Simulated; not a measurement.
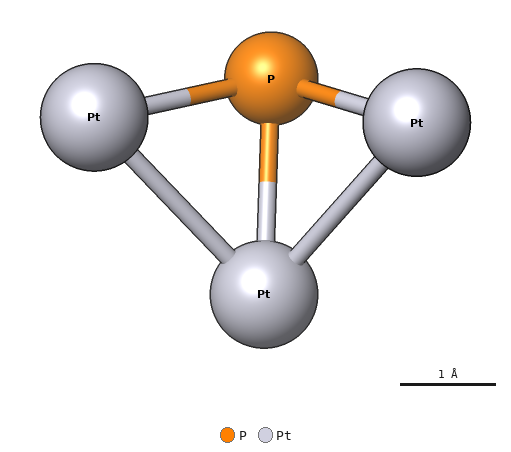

The structure as given in the input (ball-and-stick view, seen at a tilt). Sticks mark near contacts. Bond lengths as drawn: Pt–Pt 2.70 Å and P–Pt 2.21 to 2.30 Å.

**Run report: Pt₃P (charge −1), single-point calculation**

Pt₃P, charge −1, multiplicity 3, computed with UKS HSE06 (plane-wave form)-D4/def2-TZVPD.

The geometry comes from this level: B3LYP-D4/def2-SVPD.

## Input
```yaml
crystal:
  periodic: [false, false, false]
  atoms:
    - {symbol: P, position_ang: [-0.637626, 0.880831, 0.010453]}
    - {symbol: Pt, position_ang: [-0.609128, -1.412242, 0.123460]}
    - {symbol: Pt, position_ang: [0.477132, 0.180028, -1.768505]}
    - {symbol: Pt, position_ang: [0.769622, 0.351372, 1.634594]}
basis:
  gaussian: {orbitals: def2-TZVPD, initial_orbitals: start.molden}
total_charge: -1
magnetization: {spin_polarized: true, initial_magnetization: 2}
hamiltonian: {xc: hse06, dispersion: d4}
scf: {omitted_lower_state_checks: [starts]}
output: {orbitals: {seedname: orbitals}}
```

Hardware: 4 threads of AMD EPYC, 23 GiB of memory available, shared host.

Launched with:
```bash
dft run in.yaml --threads 4 --pin off --events-out ev --progress --plain --max-ram 3916MiB
```

## Log
```
Functional definition: HSE06
  name "HSE06"
  cite "Heyd, Scuseria & Ernzerhof, J. Chem. Phys. 118, 8207 (2003) doi:10.1063/1.1564060"
  cite "Krukau, Vydrov, Izmaylov & Scuseria, J. Chem. Phys. 125, 224106 (2006) doi:10.1063/1.2404663"
  cite "Heyd & Scuseria, J. Chem. Phys. 120, 7274 (2004) doi:10.1063/1.1668634"
  cite "Ernzerhof & Perdew, J. Chem. Phys. 109, 3313 (1998) doi:10.1063/1.476928"
  cite "Perdew, Burke & Ernzerhof, Phys. Rev. Lett. 77, 3865 (1996) doi:10.1103/PhysRevLett.77.3865"
  parent pbe
  parameter a = 0.25
  parameter omega = 0.11/bohr
  # The whole range is PBE's own exchange, as in plane waves. The composition of these papers is wPBEh.
  exchange = pbe_x - a*pbe_x_sr(omega) + a*exact_x_sr(omega)
  correlation = pbe_c
these checks for a lower state are left out or cut short: starts
1528 factors; their error is unknown
88 factors; integrals over basis functions are off by at most 1.1e-4 eV
mean field evaluation 1: about -19031.2175 eV, gradient 2.3e-1 eV
mean field evaluation 2: about -19031.2182 eV, gradient 1.4e-3 eV
mean field evaluation 4: about -19031.3453 eV, gradient 8.6e-5 eV
mean field evaluation 8: about -19031.3453 eV, gradient 1.2e-5 eV
mean field -19031.34530588 eV, -699.3890400821 hartree, gradient 1.2e-5 eV, S^2 2.022397; 0 other end points of the search recorded, 0 dependent functions left out
reference -19031.34536174 eV, -699.3890421348 hartree; 36, 34 occupied and 136, 138 virtual orbitals, 1528 factors
Total energy: -19031.58992227 eV, -699.3980295686 hartree
Checks for a lower state left out: starts
```

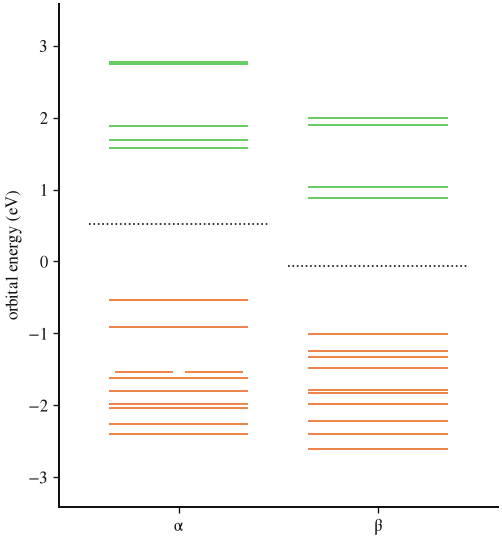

Orbital energies near the frontier for α and β spins; the dotted line parts filled from empty levels, and levels within 0.02 eV of each other stand side by side. α: highest filled −0.54 eV, lowest empty 1.58 eV, 2.12 eV apart; β: highest filled −1.01 eV, lowest empty 0.88 eV, 1.89 eV apart.

## Results in brief

- outcome: converged
- total energy: −19031.5899 eV
- mean-field energy: −19031.3454 eV
- dispersion energy: −0.2446 eV
- ⟨S²⟩: 2.022
- SCF solution under orbital rotations: stable
- HOMO (either spin): −0.54 eV
- LUMO (either spin): 0.88 eV
- wall time: 7.5 s (CPU time 26 s)
- peak memory: 0.75 GiB
